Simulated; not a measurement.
# Collinear magnetic orders of PrP, part 2 of 2

A self-consistent run ends on one state, which hangs on the start. Several orders of PrP are therefore started and their energies compared.

Plane-wave spin-polarised DFT; first run at PBE with U = 6 eV on Pr f; each input names its own settings.

So far, largest site moment (μB): step 2 (start 1: ferro +) 2.21.

In doubt: a part-filled 4f shell, where there is one, can sit in one of many states (steps 3, 4), so energies may not be the lowest and differences between runs may mislead; couplings from runs with rigid moments are approximate, which bears on exchange couplings and what follows from them; derivatives with an open 4f shell can jump between states (in some of the runs), which bears on exchange couplings and what follows from them.

### Step 3. Run 2 (antiferro q=(0,0,1/2) +−) (continued)

Level of this step: PBE with U = 6 eV on Pr f; plane-wave spin-polarised DFT, collinear, default PAW files, self-consistent single point.

Site moment by atom:

| atom | site moment (μB) |
| --- | --- |
| Pr1 | 1.97 |
| Pr2 | -1.97 |
| P3 | 0.00 |
| P4 | 0.00 |

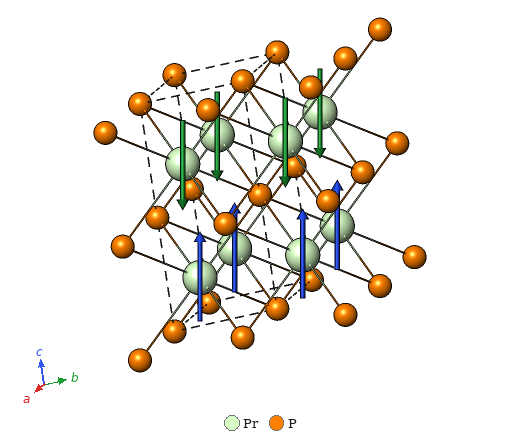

Site moment as arrows, the longest 1.97 μB. Up and down stand for the sign. Arrows give size and sign along the axis of quantisation, drawn up and down the page. The two directions have two colours. Bonds to atoms that aren't drawn are left out. 2×2×1 cells are drawn. Some periodic images of atoms are drawn too.

The run ends antiferromagnetic, with moments up to 1.97 μB, 755 meV an atom below the first run in free energy.

### Step 4. Run 3 (antiferro q=(0,1/2,1/2) +−)

A self-consistent run from these starting moments shows which magnetic state they lead to.

The cell is doubled to 4 atoms to hold this order.

This run holds the same structure in another cell (b 4.158 → 8.316 Å, c 8.316 → 7.201 Å, α 60.0 → 30.0°, β 60.0 → 54.7°).

Input file input.yaml:

```yaml
crystal:
  lattice:
    - [0.0, 2.94, 2.94]
    - [5.88, 0.0, 5.88]
    - [5.88, 2.94, 2.94]
  atoms:
    - { symbol: Pr, position: [0.5, 0.0, 0.5], spin: 2.0 }
    - { symbol: Pr, position: [0.5, 0.5, 0.5], spin: -2.0 }
    - { symbol: P, position: [0.0, 0.0, 0.0] }
    - { symbol: P, position: [0.0, 0.5, 0.0] }
magnetization:
  spin_polarized: true
kpoints:
  mp_grid: { grid: [14, 7, 14] }
hamiltonian:
  xc: pbe
  hubbard: { sites: [{ species: Pr, l: f, u_eff: 6.0 }] }
scf:
  occupations: { method: fermi_dirac, width: 0.05 }
  lower_state_search: "off"
checkpoint:
  write: ground.run
  compress: false
  write_wavefunctions: false
  write_every: 100000
```

Run with:

```
$ dft run input.yaml --threads 2 --pin off --max-ram 5120MiB --backend cpu --events-out ev --progress --plain --runs-dir out
```

Numbers of over 12 decimals in the logs are rounded to 6 here.

Log:

```text
[...]
k-point 1 ↑: bands = [... 14 lower, 9.6193, 9.9982, 10.2840, 10.5439, 11.1373, 11.1693, 11.9074, 11.9195, ... 13 higher]
  k-point 2 ↑: bands = [... 14 lower, 9.1970, 9.6286, 9.9065, 10.3270, 10.7241, 11.1616, 12.1739, 12.1945, ... 13 higher]
  k-point 143 ↓: bands = [... 14 lower, 8.7425, 8.8206, 8.8206, 10.0698, 10.0698, 12.5235, 12.5235, 13.4787, ... 13 higher]
Occupation matrices written to <dir>
[key lines of the parts left out:]
SCF converged after 29 iterations (27 of them on 24 bands)
Magnetization: 0.0000 μB (18.0000 up, 18.0000 down)
Free energy (F): -15382.078166 eV
Fermi energy:    10.169805 eV
```

Run time: 54 s. Hardware: 2 threads of Arm Neoverse V2, shared host; peak memory 1 GiB; 1.8 min of CPU time.

Site moment by atom:

| atom | site moment (μB) |
| --- | --- |
| Pr1 | 2.08 |
| Pr2 | -2.08 |
| P3 | 0.04 |
| P4 | -0.04 |

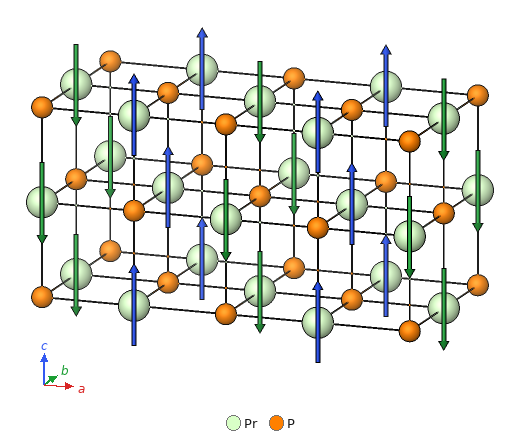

Site moment as arrows, the longest 2.08 μB. Up and down stand for the sign. Arrows give size and sign along the axis of quantisation, drawn up and down the page. The two directions have two colours. 2×1×1 conventional cells are drawn. Some periodic images of atoms are drawn too.

The run ends antiferromagnetic, with moments up to 2.08 μB, 89.3 meV an atom below the first run in free energy.

### Step 5. Ranking

Lowest of the starts tried; no proof of the ground state. Ranking, by row:

| typed order | final state | order kept | energy over the lowest (meV an atom) | energy (meV a magnetic atom) | largest moment (μB) | net moment (μB a cell) | atoms |
| --- | --- | --- | --- | --- | --- | --- | --- |
| antiferro q=(0,0,1/2) +- | antiferromagnetic | yes | 0 | 0 | 1.968 | 0 | 4 |
| antiferro q=(0,1/2,1/2) +- | antiferromagnetic | yes | 665.4 | 1331 | 2.082 | 0 | 4 |
| ferro + | ferromagnetic | yes | 754.7 | 1509 | 2.214 | 2.111 | 2 |

### Step 6. Against a Heisenberg model

Couplings from a run on the lowest state (rigid moments), the nearest shells, then any above a tenth of the largest J:

| pair | distance (Å) | mean J (meV) | range within the shell (meV) |
| --- | --- | --- | --- |
| Pr–Pr | 4.16 | 0.175 | 0.012 |
| Pr–Pr | 5.88 | 0.0929 | 0 |
| Pr–Pr | 7.20 | -0.00169 | 0.010 |
| Pr–Pr | 8.32 | 0.0303 | 0.011 |
| Pr–Pr | 9.30 | 0.0134 | 0.0058 |
| Pr–Pr | 10.18 | -0.00139 | 0 |

With E = −Σ J e·e over ordered pairs, summed pair by pair out to 11.00 Å, the orders cost (meV a magnetic atom):

| typed order | self-consistent | from the couplings |
| --- | --- | --- |
| antiferro q=(0,0,1/2) +- | 0.0 | 0.0 |
| antiferro q=(0,1/2,1/2) +- | 1330.8 | -0.4 |
| ferro + | 1509.3 | -3.3 |

### Step 7. Results

```json
{
 "lowest state found": "antiferromagnetic (typed antiferro q=(0,0,1/2) +−)",
 "largest site moment in that state": "1.97 μB",
 "net moment a cell in that state": "0 μB",
 "next state": "antiferromagnetic, 1331 meV a magnetic atom higher"
}
```

What this shows: Of the runs that finished, the antiferromagnetic state from the start «antiferro q=(0,0,1/2) +−» lies lowest, with moments up to 1.97 μB, 1331 meV a magnetic atom below the next, another antiferromagnetic state. A coupling run on the lowest state with moments reads a negative rotation (-5.9 meV a cell at q = (0.00, 0.00, 0.00) of its cell, a point of a coarse mesh), so another order, collinear or not, may lie lower; for orders in the ranking the self-consistent energies outweigh this reading. The couplings rank the orders otherwise than the self-consistent runs; why was not tested.

Caveats: Only free energies at a smearing of 0.05 eV are compared; with states at the Fermi level the differences shift at zero width. Only 3 distinct collinear end states were compared; further patterns, canted and longer-period orders are not in the ranking. The cell is a database entry; whether it is the phase that this substance takes at low temperature was not checked, so the results belong to this structure alone. The program's own search for lower states was off in the run that this rests on. The orders lie much further apart than the couplings allow: they ended in unlike orbital states under U, so the ranking is not one of magnetic orders alone and the state may not be the lowest. Open f shells have many stationary orbital fillings and no spin–orbit coupling acts here, so the state need not be the lowest and spin-only moments miss the orbital part.

[Logs and program files are shortened in this print: banners, set-up blocks, solver, clock and traceback lines can be left out without a mark of their own.]

[Logs are printed without paths, hosts, clocks, repeated set-up lines and the standing remarks that a program may print on its own settings, such as how far it seeks lower states.]

[Hosts, paths, dates, database ids (printed as entryN), source tags and the programs' standing remarks are cut or masked in the printed files.]

[Where a cell is said to come from a database of computed structures, the database is the Materials Project.]
